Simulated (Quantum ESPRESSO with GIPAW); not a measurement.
# Chemical-shift anisotropy of ¹³C in Na₂CO₃

Na₂CO₃, monoclinic, space group C2/m (No. 12). GIPAW with PBEsol, as programmed for Quantum ESPRESSO, gave the shielding tensors, with the atoms as given. A straight line, fitted to 4 measured shifts of other solids with a scatter of 0.9 ppm, turns shielding into shift; the zero is tetramethylsilane. The plot shows what the C site would give in a powder that doesn't spin, from the shielding tensor alone; couplings to other nuclei are left out, and 1.7 ppm of broadening is added.

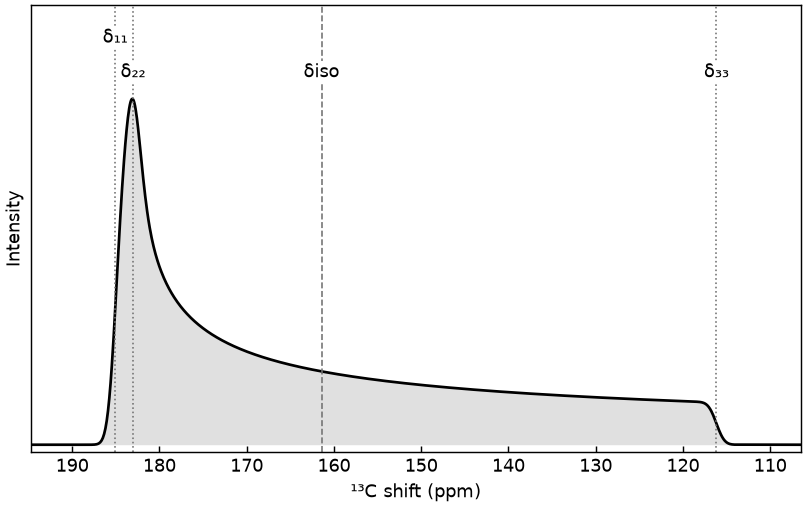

## Questions

1. At which shifts do the tensor's principal values lie?
2. Where would the line stand under fast magic-angle spinning?
3. How large is the span?

## Answers

1. 185.1, 183.0 and 116.2 ppm: the two ends and the peak between them.
2. At their mean, 161.4 ppm.
3. 68.9 ppm.

Each C atom has three O at 1.26 to 1.28 Å. The most shielded direction (δ₃₃) stands at right angles to the plane of the three O neighbours.

Values given without a source come from calculations.

Wall times in the study that this comes from, which may hold more runs than are used here (PBEsol, Na2CO3, 12 atoms, k-mesh 3×3×3, cutoff 75 Ry), all on 4 MPI ranks of Arm Neoverse V1, shared host:

| program | run | wall time |
| --- | --- | --- |
| Quantum ESPRESSO's pw.x | SCF | 2.6 min |
| Quantum ESPRESSO's gipaw.x | NMR shieldings | 25 min |

Each time is that of one step. Some steps read the files of earlier runs, which need not all be listed here.

[This study's Quantum ESPRESSO runs used a patched development version (8.0dev).]
